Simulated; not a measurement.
**LaCuSeO: forces, levels, charges and fields**

Aim: for LaCuSeO, a database entry, slightly rescaled, find its forces and stress, its levels, and how its atoms share the electrons. The atoms and the cell stay fixed.

Method: DFT, r2SCAN, collinear spin, plane waves, PAW.

**Measured values to compare with.**

From “Optimizing accuracy and efficacy in data-driven materials discovery for the solar production of hydrogen”, 2021, arxiv:2102.01154, for a bulk crystal of LaCuSeO: band gap 2.82 eV.

The runs below are set against these values where they give the same quantity.

## Step 1: The cell

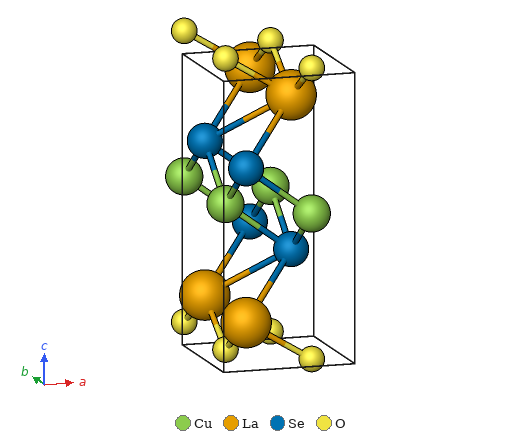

The cell, seen slightly off an axis (copper green, lanthanum amber, selenium blue, oxygen yellow). 1×2×1 cells are drawn.

Symmetry: P4/nmm, No. 129, tetragonal system. Conventional cell: a = 4.052 Å, b = 4.052 Å, c = 8.764 Å, α = 90.00°, β = 90.00°, γ = 90.00°. Cu (site symmetry -4m2) is surrounded by 4 Se at 2.51 Å and 4 Cu at 2.87 Å. La (site symmetry 4mm) is surrounded by 4 O at 2.37 Å. Around Se (site symmetry 4mm) lie 4 Cu at 2.51 Å. O (site symmetry -4m2) has 4 La at 2.37 Å as nearest neighbours.

Coordinates:

```xyz
8
Lattice="4.0518 0.0000 0.0000 0.0000 4.0518 0.0000 0.0000 0.0000 8.7644" Properties=species:S:1:pos:R:3 pbc="T T T"
Cu    1.0130    3.0389    4.3822
Cu    3.0389    1.0130    4.3822
La    1.0130    1.0130    1.2253
La    3.0389    3.0389    7.5391
Se    1.0130    1.0130    5.8704
Se    3.0389    3.0389    2.8940
O     1.0130    3.0389    0.0000
O     3.0389    1.0130    0.0000
```

The run starts from a saved solution of this cell (checkpoint.read), perhaps found on another mesh. Its moments: no atom with a moment over 0.3 μB. It was the lowest of 2 states met in 9 starts.

## Step 2: Self-consistent run

Input file input.yaml:

```yaml
crystal:
  lattice:
    - [4.05181872, 0.0, 0.0]
    - [0.0, 4.05181872, 0.0]
    - [0.0, 0.0, 8.76440213]
  atoms:
    - { symbol: Cu, position: [0.25, 0.75, 0.5] }
    - { symbol: Cu, position: [0.75, 0.25, 0.5] }
    - { symbol: La, position: [0.25, 0.25, 0.1398] }
    - { symbol: La, position: [0.75, 0.75, 0.8602] }
    - { symbol: Se, position: [0.25, 0.25, 0.6698] }
    - { symbol: Se, position: [0.75, 0.75, 0.3302] }
    - { symbol: O, position: [0.25, 0.75, 0.0] }
    - { symbol: O, position: [0.75, 0.25, 0.0] }
kpoints:
  mp_grid: { grid: [5, 5, 2], shift: [0.5, 0.5, 0.5] }
  band_path:
    path:
      - [0.0, 0.0, 0.0]
      - [0.0, 0.5, 0.0]
      - [0.5, 0.5, 0.0]
      - [0.0, 0.0, 0.0]
      - [0.0, 0.0, 0.5]
      - [0.0, 0.5, 0.5]
      - [0.5, 0.5, 0.5]
      - [0.0, 0.0, 0.5]
    npoints: 7
magnetization:
  spin_polarized: true
scf:
  occupations: { method: fermi_dirac }
  lower_state_search: "off"
  max_iter: 200
hamiltonian:
  pseudopotentials: { kind: paw }
  xc: r2scan
basis:
  ecutwfc: 500
  fft_grid_basis: typed
output:
  forces: true
  stress: true
  eigenvalues: true
  bader: true
  populations: true
  elf: true
  write_potential: true
  volumetric_format: npy
  dos:
    e_range: [-12, 8]
    de: 0.05
    projected: { site_lists: { Cu: [Cu], La: [La], O: [O], Se: [Se] } }
checkpoint:
  read: saved_state
```

What it wrote:

```text
Warning: RAYON_NUM_THREADS=1 ignored (pool sized by the plan → 1); use --threads N
La: projections on atomic orbitals take those of the free atom [Kr 4d10] 4f0 5s2 5p6 5d1 6s2, of charge +0.00 (hamiltonian.pseudopotentials.projection_atoms); the dataset's partial waves leave at most 1.9e-5 of an orbital's norm unspanned inside its sphere
Engine: dft, x86_64-unknown-linux-gnu
Pseudopotentials: kind: paw
Pseudopotential: Cu, paw, valence charge 19, recommended cutoff 500 eV (meta_gga), Cu.paw
Pseudopotential: La, paw, valence charge 11, recommended cutoff 500 eV (meta_gga), La.paw
Pseudopotential: Se, paw, valence charge 16, recommended cutoff 500 eV (meta_gga), Se.paw
Pseudopotential: O, paw, valence charge 6, recommended cutoff 500 eV (meta_gga), O.paw
Functional definition: r2SCAN
  parameter k0 = 0.174
  parameter k1 = 0.065
  parameter a1 = 4.9479
  exchange = r2scan_x(k0 = k0, k1 = k1, a1 = a1)
  correlation = r2scan_c
Crystal: 8 atoms, lattice volume = 143.887 Å³
Basis set: ecut = 500 eV, 3663 PW (Γ), exchange–correlation on 120×120×256 points (64 copies of the dense FFT grid, shifted against one another)
Bands: 63, of which v1, the nominal top of the filled ones, is band 52 counted from 1 (51 counted from 0)
Symmetry: 16 space group operations
Space group: P4/nmm (ITA 129), of the structure as read, at distance tolerance 5.2e-5 Å
k-points: 6 of 50
Non-local potential: Cu, projectors of the file, l = 0: 3, l = 1: 2, l = 2: 3, l = 3: 1
Non-local potential: La, projectors of the file, l = 0: 3, l = 1: 2, l = 2: 2, l = 3: 3
Non-local potential: Se, projectors of the file, l = 0: 2, l = 1: 2, l = 2: 3, l = 3: 1
Non-local potential: O, projectors of the file, l = 0: 2, l = 1: 2, l = 2: 1
PAW form: soft (Blöchl's): semilocal exchange-correlation on the pseudo side does not see the compensation charge
PAW frozen core: Cu, regenerated for the run's functional (the file was generated under x = pbe(κ = 0.804, μ = 0.2195149727645171), c = pbe(β = 0.06672455060314922))
PAW frozen core: La, regenerated for the run's functional (the file was generated under x = pbe(κ = 0.804, μ = 0.2195149727645171), c = pbe(β = 0.06672455060314922))
PAW frozen core: Se, regenerated for the run's functional (the file was generated under x = pbe(κ = 0.804, μ = 0.2195149727645171), c = pbe(β = 0.06672455060314922))
PAW frozen core: O, regenerated for the run's functional (the file was generated under x = pbe(κ = 0.804, μ = 0.2195149727645171), c = pbe(β = 0.06672455060314922))
PAW one-centre angular grid: Cu, 590 points (default); XC on 160 Gauss nodes
PAW one-centre angular grid: La, 974 points (default); XC on 160 Gauss nodes
PAW one-centre angular grid: Se, 590 points (default); XC on 160 Gauss nodes
PAW one-centre angular grid: O, 302 points (default); XC on 160 Gauss nodes
Initial density: read from a saved state, or passed on in memory by an earlier SCF of this step, an earlier step, the calling program or the single point that the run made first
Initial wavefunctions: pseudopotential atomic-orbital guess
Functional: x = r2scan, c = r2scan; τ floored in thin density (d = 2e-4 eV/Å³)
iter 1 solved again at ethr=2.84e-6 eV; its pass at ethr=3.10e-3 eV (dr2=2.95e-3 eV) is discarded
SCF iter   1: F=-37897.829198 eV  HF=-37897.812120 eV  |F-HF|=1.71e-2  |Δ(HF+E_count)|=         —  Δρ=1.70e-3 (↑1.70e-3 ↓1.70e-3)  dr2=2.03e-3  dr2_τ=1.96e-4  dr2_m=0.00e0  M=0.000 μB ∫|m|=0.000 μB  β_m=0.30  ethr=2.84e-6  ⟨swp⟩=2.8  Hψ=2216  notcnv=0
preconditioner: auto → Resta (q_TF=auto, 2.585 Å⁻¹)  ε∞=6.7  [insulator: Δε(μ)=2.526 eV  Ē_g=10.366 eV  σ=0.100 eV  W_gap=1.00  n_scr=38 (ndim 8)  ℏωp=24.8 eV  f_vac=0.002  D(μ)=0.00/eV (n_scr^D=0)  ε∞_Penn≈6.7]
spin=Collinear: Resta preconditioning applied to the charge; magnetization (m = ρ↑ − ρ↓) channel mixes plain (no charge-response kernel on spin).
SCF iter   2: F=-37897.830087 eV  HF=-37897.824713 eV  |F-HF|=5.37e-3  |Δ(HF+E_count)|=   1.26e-2  Δρ=1.21e-3 (↑1.21e-3 ↓1.21e-3)  dr2=9.28e-4  dr2_τ=1.76e-4  dr2_m=0.00e0  M=0.000 μB ∫|m|=0.000 μB  β_m=0.54  ethr=1.95e-6  ⟨swp⟩=2.0  Hψ=714  notcnv=0
SCF iter   3: F=-37897.830138 eV  HF=-37897.830106 eV  |F-HF|=3.15e-5  |Δ(HF+E_count)|=   5.39e-3  Δρ=4.09e-4 (↑4.09e-4 ↓4.09e-4)  dr2=4.09e-4  dr2_τ=1.82e-5  dr2_m=0.00e0  M=0.000 μB ∫|m|=0.000 μB  β_m=0.47  ethr=8.92e-7  ⟨swp⟩=2.0  Hψ=714  notcnv=0
SCF iter   4: F=-37897.830468 eV  HF=-37897.830472 eV  |F-HF|=4.09e-6  |Δ(HF+E_count)|=   3.66e-4  Δρ=8.28e-5 (↑8.28e-5 ↓8.28e-5)  dr2=3.20e-5  dr2_τ=1.17e-6  dr2_m=0.00e0  M=0.000 μB ∫|m|=0.000 μB  β_m=0.46  ethr=3.93e-7  ⟨swp⟩=2.0  Hψ=714  notcnv=0
SCF iter   5: F=-37897.830490 eV  HF=-37897.830483 eV  |F-HF|=7.45e-6  |Δ(HF+E_count)|=   1.07e-5  Δρ=5.63e-5 (↑5.63e-5 ↓5.63e-5)  dr2=8.35e-6  dr2_τ=2.14e-7  dr2_m=0.00e0  M=0.000 μB ∫|m|=0.000 μB  β_m=0.73  ethr=3.07e-8  ⟨swp⟩=2.0  Hψ=514  notcnv=0
SCF iter   6: F=-37897.830491 eV  HF=-37897.830491 eV  |F-HF|=5.50e-7  |Δ(HF+E_count)|=   8.08e-6  Δρ=1.01e-5 (↑1.01e-5 ↓1.01e-5)  dr2=4.48e-7  dr2_τ=2.34e-8  dr2_m=0.00e0  M=0.000 μB ∫|m|=0.000 μB  β_m=0.72  ethr=8.03e-9  ⟨swp⟩=2.0  Hψ=556  notcnv=0
SCF iter   7: F=-37897.830491 eV  HF=-37897.830491 eV  |F-HF|=4.06e-8  |Δ(HF+E_count)|=   5.96e-7  Δρ=5.24e-6 (↑5.24e-6 ↓5.24e-6)  dr2=1.07e-7  dr2_τ=1.93e-9  dr2_m=0.00e0  M=0.000 μB ∫|m|=0.000 μB  β_m=0.86  ethr=9.62e-11  ⟨swp⟩=9.3  Hψ=2591  notcnv=0
SCF iter   8: F=-37897.830491 eV  HF=-37897.830491 eV  |F-HF|=6.95e-9  |Δ(HF+E_count)|=   8.40e-8  Δρ=1.18e-6 (↑1.18e-6 ↓1.18e-6)  dr2=7.66e-9  dr2_τ=1.71e-10  dr2_m=0.00e0  M=0.000 μB ∫|m|=0.000 μB  ethr=9.62e-11  ⟨swp⟩=7.8  Hψ=2363  notcnv=0
SCF 1 converged in 8 iterations: F = -37897.830491 eV  dr2 = 7.66e-9
NSCF: frozen V_eff on 50 k-points
SCF converged after 8 iterations
Magnetization: 0.0000 μB (52.0000 up, 52.0000 down)
Absolute magnetization: 0.0000 μB (∫|ρ↑−ρ↓|)
Spin contamination: 0.0000 ħ² per cell (⟨S²⟩ above its minimum at these occupations)
Per-site moments (μB) at R_I (Å): [(0.0, 1.036929707679634), (0.0, 1.036929707679634), (0.0, 0.9766393049558185), (0.0, 0.9766393049558185), (0.0, 1.036929707679634), (0.0, 1.036929707679634), (0.0, 0.9766393049558185), (0.0, 0.9766393049558185)]
Free energy (F): -37897.830491 eV
Harris-Foulkes:  -37897.830491 eV  (|F-HF|=6.95e-9)
Internal energy: -37897.830486 eV  (E = F + TS)
E sigma→0 (E₀):  -37897.830489 eV
Entropy (-TS):   -0.000005 eV (-0.001 meV/atom)
Fermi energy:    13.083034 eV
--- Per-component energies (eV) ---
  E_band       = -1625.259970
  E_kinetic    = 1580.940731
  E_local      = -19246.820677  (includes V_loc(G=0)·N_el)
  E_nonlocal   = -90.854715
  E_hartree    = 8939.034038
  E_xc         = -777.236228
  E_vxc        = -994.202737  (∫ρ·V_xc dr)
  E_paw        = -18424.586893  (= ΣΔE_a)
  E_vpaw       = -809.695576  (= ΣTr[D̂ρ^β])
  E_aug_tail   = 0.001952  (compensation charges beyond the density's cutoff)
  E_vtau       = 57.302339  (kinetic-family band-sum trace: ∫τ·v_τ [+ j·A + Jᵃ·Aᵃ] dr)
  E_ewald      = -9874.250080
  E_core_change = -4.058614  (= ΣΔE_core)
  E_smearing   = -0.000005  (= −TS)
  E_closure    = -0.000000  (closes the sum)
  Σ components = -37897.830491   (vs F -37897.830491, Δ=0.00e0)
--- Forces (eV/Å), atoms counted from 1 ---
  atom   1  Cu     0.00000000     0.00000000     0.00000000
  atom   2  Cu     0.00000000     0.00000000    -0.00000000
  atom   3  La     0.00000000     0.00000000     0.15810911
  atom   4  La     0.00000000     0.00000000    -0.15810911
  atom   5  Se     0.00000000     0.00000000    -0.19709103
  atom   6  Se     0.00000000     0.00000000     0.19709103
  atom   7  O      0.00000000     0.00000000    -0.00000000
  atom   8  O      0.00000000     0.00000000    -0.00000000
  max |Σ_I F_I| component: 2.78e-17 eV/Å
--- Stress (GPa, compression-positive) ---
        0.712145       0.000000       0.000000
        0.000000       0.712145       0.000000
        0.000000       0.000000       0.881165
  P = ⅓ Tr σ = 0.7685 GPa (7.685 kbar)
--- Band table (eV; the first three rows and the last of 12) ---
  k-point 0 ↑: bands = ["-103.5471", "-103.5456", "-59.4132", "-59.4109", "-59.4093", "-59.4078", "-59.3974", "-59.3959", "-36.4525", "-36.4525", "-36.4524", "-36.4524", "-36.4505", "-36.4504", "-36.4487", "-36.4486", "-36.4472", "-36.4472", "-20.9870", "-20.7705", "-8.2150", "-7.2289", "-4.5615", "-4.1235", "-4.1156", "-4.0637", "-3.9799", "-2.8036", "-1.8976", "-1.4127", "6.3314", "7.2596", "7.4164", "7.5335", "7.6572", "7.9328", "8.0331", "8.3344", "8.3744", "8.4133", "9.0417", "9.2234", "9.2325", "9.9646", "10.0231", "10.3013", "10.3074", "10.3589", "10.8083", "11.3096", "11.6926", "11.8343", "14.3667", "14.6855", "14.7787", "14.8170", "15.3085", "15.4183", "15.4961", "15.5221", "15.5494", "15.5593", "15.5841"]
[... 3 lines left out ...]
--- Löwdin populations: 8 sites ---
  site symbol       q [e]    m [muB]
     0     Cu     18.4371     0.0000
     1     Cu     18.4371     0.0000
     2     La     10.2046     0.0000
     3     La     10.2046     0.0000
     4     Se     16.6326     0.0000
     5     Se     16.6326     0.0000
     6      O      6.5388     0.0000
     7      O      6.5388     0.0000
  spilling = 0.003594 (of n_electrons = 104.000000)
--- Bader charges: 8 sites ---
  site symbol  charge [e]  shift [e]    m [muB]
     0     Cu      0.3469     0.0032     0.0000
     1     Cu      0.3469     0.0032     0.0000
     2     La      2.0308     0.0003     0.0000
     3     La      2.0308     0.0003     0.0000
     4     Se     -1.0351     0.0032     0.0000
     5     Se     -1.0351     0.0032     0.0000
     6      O     -1.3425     0.0003     0.0000
     7      O     -1.3425     0.0003     0.0000
  estimated error of the sums over rays = 3.7e-4 e
```

Run time: 60 s. Hardware: 1 thread of an x86-64 CPU, shared host; peak memory 1.1 GiB.

## Step 3: How far from equilibrium

The largest forces, with each atom's nearest neighbour:

| atom | force (eV/Å) | nearest | distance (Å) | direction |
| --- | --- | --- | --- | --- |
| Se5 | 0.197 | Cu1 | 2.51 | (others are as near) |
| Se6 | 0.197 | Cu1 | 2.51 | (others are as near) |
| La3 | 0.158 | O7 | 2.37 | (others are as near) |
| La4 | 0.158 | O7 | 2.37 | (others are as near) |

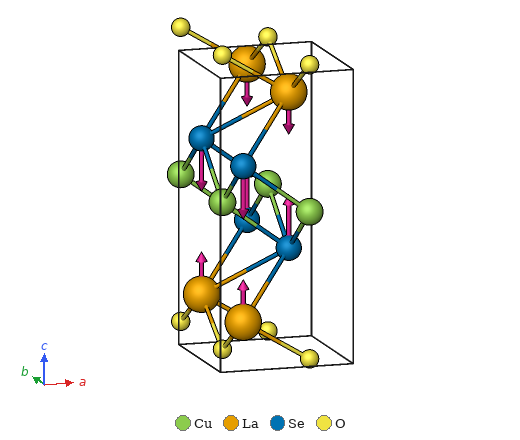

Forces as arrows; the longest is 0.20 eV/Å.

Principal stresses (compression positive): 0.71, 0.71, 0.88 GPa; their mean, the pressure, is 0.77 GPa.

## Step 4: The band path (bands.tsv)

Levels near the valence-band top on the path at the path's corners (eV):

| point | band 50 | band 51 | band 52 | band 53 | band 54 | band 55 |
| --- | --- | --- | --- | --- | --- | --- |
| Γ | -0.55 | 0.00 | 0.00 | 1.88 | 2.09 | 2.46 |
| X | -0.86 | -0.71 | -0.71 | 2.45 | 2.45 | 2.79 |
| M | -1.87 | -1.19 | -1.19 | 2.70 | 2.70 | 3.12 |
| Γ | -0.55 | 0.00 | 0.00 | 1.88 | 2.09 | 2.46 |
| Z | -0.99 | -0.11 | -0.11 | 1.97 | 2.36 | 2.54 |
| R | -0.78 | -0.67 | -0.67 | 2.49 | 2.49 | 2.85 |
| A | -1.87 | -1.19 | -1.19 | 2.93 | 2.93 | 3.29 |
| Z | -0.99 | -0.11 | -0.11 | 1.97 | 2.36 | 2.54 |

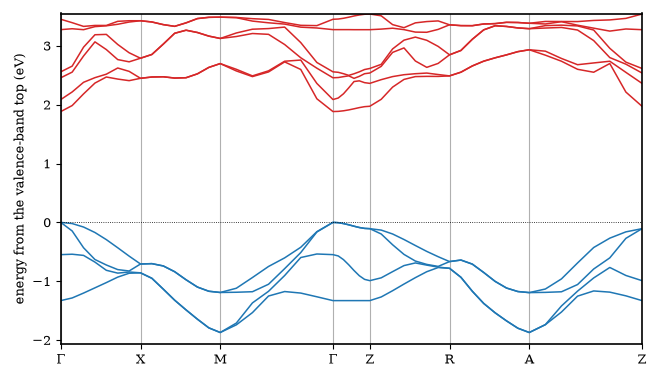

Bands along the path (those far from the Fermi level are not drawn); filled bands blue, empty bands red.

## Step 5: Total and projected density of states

Counts of states in windows (eV from the Fermi level; tetrahedra), total and projected:

| from | to | total | Cu d | La d | La f | O p | Se p |
| --- | --- | --- | --- | --- | --- | --- | --- |
| -4.5 | -4.0 | 3.75 | 0.64 | 0.17 | 0.12 | 1.97 | 0.66 |
| -4.0 | -3.5 | 3.46 | 1.50 | 0.08 | 0.10 | 1.61 | 0.06 |
| -3.5 | -3.0 | 6.85 | 6.36 | 0.06 | 0.01 | 0.08 | 0.20 |
| -3.0 | -2.5 | 4.21 | 3.95 | 0.03 | 0.01 | 0.02 | 0.15 |
| -2.5 | -2.0 | 3.29 | 2.34 | 0.09 | 0.03 | 0.06 | 0.66 |
| -2.0 | -1.5 | 3.40 | 1.90 | 0.11 | 0.05 | 0.07 | 1.15 |
| -1.5 | -1.0 | 0.83 | 0.38 | 0.03 | 0.01 | 0.02 | 0.36 |
| -1.0 | -0.5 | 0.00 | 0.00 | 0.00 | 0.00 | 0.00 | 0.00 |
| -0.5 | 0.0 | 0.00 | 0.00 | 0.00 | 0.00 | 0.00 | 0.00 |
| 0.0 | 0.5 | 0.00 | 0.00 | 0.00 | 0.00 | 0.00 | 0.00 |
| 0.5 | 1.0 | 0.00 | 0.00 | 0.00 | 0.00 | 0.00 | 0.00 |
| 1.0 | 1.5 | 0.74 | 0.02 | 0.31 | 0.20 | 0.01 | 0.03 |
| 1.5 | 2.0 | 4.85 | 0.10 | 1.54 | 1.56 | 0.11 | 0.22 |

The bands computed are complete only to about 2.5 eV above the Fermi level.

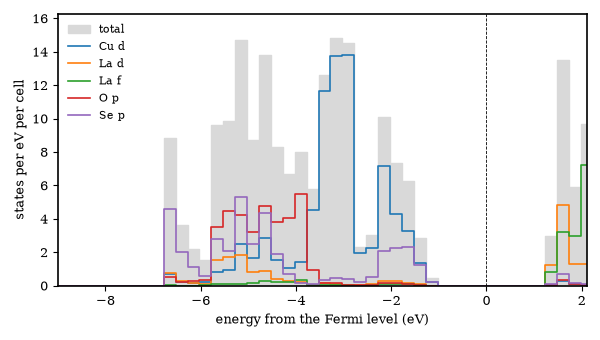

Total and projected density of states, in bins of 0.25 eV.

## Step 6: How the electrons are shared

By element, from the tables in the log (a charge is positive for electrons lost): Löwdin charges also hold the electrons that the projection spills.

| element | atoms | Bader charge (e) | Bader volume (Å³) | Löwdin charge (e) |
| --- | --- | --- | --- | --- |
| Cu | 2 | +0.35 | 13.8 | +0.56 |
| La | 2 | +2.03 | 19.2 | +0.80 |
| Se | 2 | -1.04 | 26.1 | -0.63 |
| O | 2 | -1.34 | 12.9 | -0.54 |

The Löwdin projection spills 0.4 % of the electrons and depends on the orbitals chosen; where it disagrees with Bader's partition, neither is an observable.

## Step 7: Fields in real space

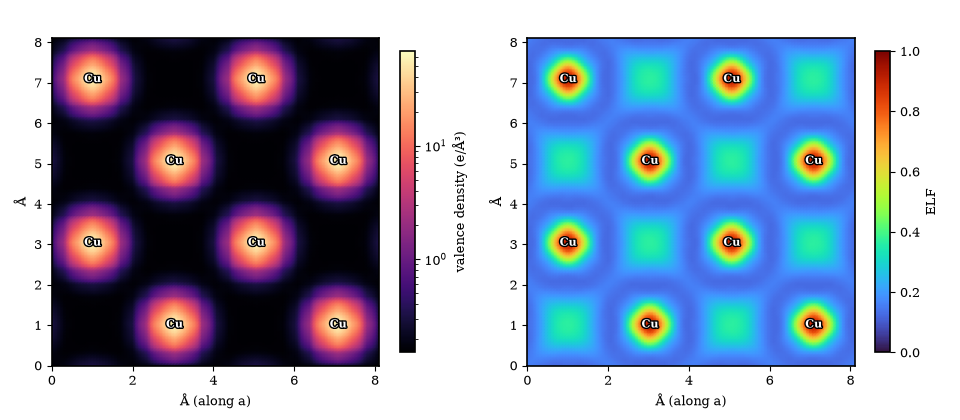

Valence density (left, log scale) and ELF (right) in the plane spanned by a and b at height 0.500 along c (axes of the input's cell); atoms within 0.2 Å are lettered, 2×2 cells. These are the smooth PAW fields, not the true ones near the nuclei.

At the density minimum on some short contacts:

| contact | length (Å) | minimum at (fraction) | density (e/Å³) | ELF |
| --- | --- | --- | --- | --- |
| La3–O7 | 2.368 | 0.55 | 0.460 | 0.22 |
| Cu1–Se5 | 2.514 | 0.45 | 0.359 | 0.22 |
| Cu1–Cu2 | 2.865 | 0.50 | 0.161 | 0.16 |

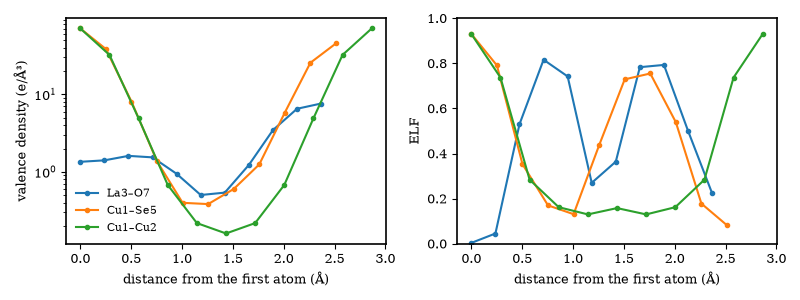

Smooth valence density and ELF along the contacts, at tenths of each length.

## Step 8: What came out

```
                                      quantity                                    value
                                 largest force                         0.197 eV/Å on Se
                                      pressure                                  0.8 GPa
formation energy (elements from separate runs)                            -2.22 eV/atom
                           gap (mesh and path)                          1.88 eV, direct
                                 Bader charges  Cu +0.35, La +2.03, Se -1.04, O -1.34 e
                                       moments                                     none
```

In words: There is a gap of 1.88 eV, direct at the points sampled. A semilocal functional usually gives too small a gap. The spin density vanishes in this state. At 0.8 GPa the cell is compressed and would expand. With forces up to 0.20 eV/Å (on Se), a relaxation would move the atoms.

A measured gap of LaCuSeO is 2.82 eV (quoted in “Optimizing accuracy and efficacy in data-driven materials discovery for the solar production of hydrogen”, 2021, arxiv:2102.01154); the calculated 1.88 eV misses it by -33.2 %. The calculation is for zero temperature, without spin-orbit coupling, at a pressure of 0.8 GPa, and reads a Kohn-Sham gap on the points sampled.

Keep in mind: an input typed no starting moments; the mesh misses a band edge that the path finds.
